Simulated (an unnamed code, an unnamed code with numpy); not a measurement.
# GaP: pressure against V/V0, fitted and tested on a withheld row

System: GaP, 1 Ga and 1 P in the cell, space group F-43m. Cell as run: a = 3.855, b = 3.855, c = 3.855 Å, angles 60.0, 60.0, 60.0°, 2 atoms. From the study “GaP: band edges against volume”.

Method: DFT r2SCAN, spin-orbit coupling, plane waves, PAW; PAW set soft_1 (unnamed code). Settings shared by all rows: cutoff 500 eV, 8×8×8 k-mesh. A parabola through the 5 volumes nearest rest with the conduction minimum at Γ–X gives dE_g/dlnV = 1.67 eV at V/V0 = 1, and the pressures give a bulk modulus of 88 GPa there, so the gap moves by -19 meV/GPa. Semilocal functionals usually give gaps that are too small, and light masses that are too light along with them.

Symmetry fixes shape and sites; hole masses are thermal values and scatter by a few per cent.

Results; the value marked ? is withheld:

| V/V0 | pressure (GPa) |
| --- | --- |
| 0.88 | ? |
| 0.91 | 10.17 |
| 0.94 | 6.22 |
| 0.96 | 3.92 |
| 0.98 | 1.86 |
| 1 | 0.00 |
| 1.02 | -1.67 |
| 1.04 | -3.16 |
| 1.06 | -4.50 |

**Question.** Choose a law, fit it, and give the withheld pressure (V/V0 = 0.88).

**Law.** The bulk modulus is B = −dP/d ln V, and it changes with volume, so the pressure is fitted as a parabola in u = ln(V/0.98). In symbols, P = c0 + c1 u + c2 u², with pressure in GPa.

**Fit.** Least squares on 8 rows gives c0 = 1.8573, c1 = -96.7706 and c2 = 204.245.

| V/V0 | u | computed | fit | computed − fit |
| --- | --- | --- | --- | --- |
| 0.91 | -0.074108 | 10.17 | 10.150 | 0.020 |
| 0.94 | -0.041673 | 6.22 | 6.245 | -0.025 |
| 0.96 | -0.020619 | 3.92 | 3.939 | -0.019 |
| 0.98 | 0 | 1.86 | 1.857 | 0.003 |
| 1 | 0.020203 | 0.00 | -0.014 | 0.014 |
| 1.02 | 0.040005 | -1.67 | -1.687 | 0.017 |
| 1.04 | 0.059423 | -3.16 | -3.172 | 0.012 |
| 1.06 | 0.078472 | -4.50 | -4.479 | -0.021 |

At V = 0.98, where u = 0, the slope gives B = −dP/d ln V = 96.8 GPa. The fit crosses zero pressure at u = 0.02, V = 0.9998.

**Prediction.** At V/V0 = 0.88, u = -0.10763, so the law predicts 14.639 GPa. The computed value is 14.81 GPa, 0.171 above the prediction (1.2 % of it). The row lies beyond the fitted rows, so this is an extrapolation. The miss is 9.7 times the rms residual of the fit, 0.018.

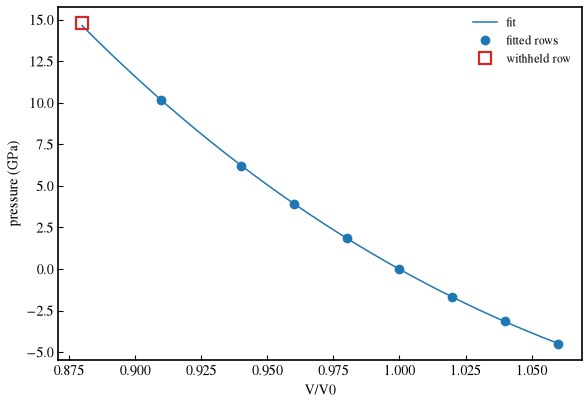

The rows, the fitted law and the withheld row.

Measured cost of this study's runs, whether or not they are used above (unnamed code, r2SCAN, spin-orbit, GaP, 2 atoms, cutoff 500 eV), all on 4 threads of Intel Xeon at 2.50GHz (Skylake/Cascade Lake), shared host:

| run | k-mesh | dense mesh | runs | wall time |
| --- | --- | --- | --- | --- |
| SCF | 6×6×6 | – | 1 | 7.2 s |
| cell relaxation | 8×8×8 | – | 2 | 21 to 40 s each |
| SCF | 8×8×8 | – | 9 | 8.2 to 13 s each |
| SCF, dense-mesh levels and bands, from a saved state | 8×8×8 | 14×14×14 | 9 | 23 to 32 s each |
| SCF and states at listed k-points, from a saved state | 8×8×8 | – | 24 | 11 to 42 s each |

Each time is that of one step. Some steps read the files of earlier runs, which need not all be listed here.

[Hosts, paths, dates, database ids (printed as entryN), source tags and the programs' standing remarks are cut or masked in the printed files.]
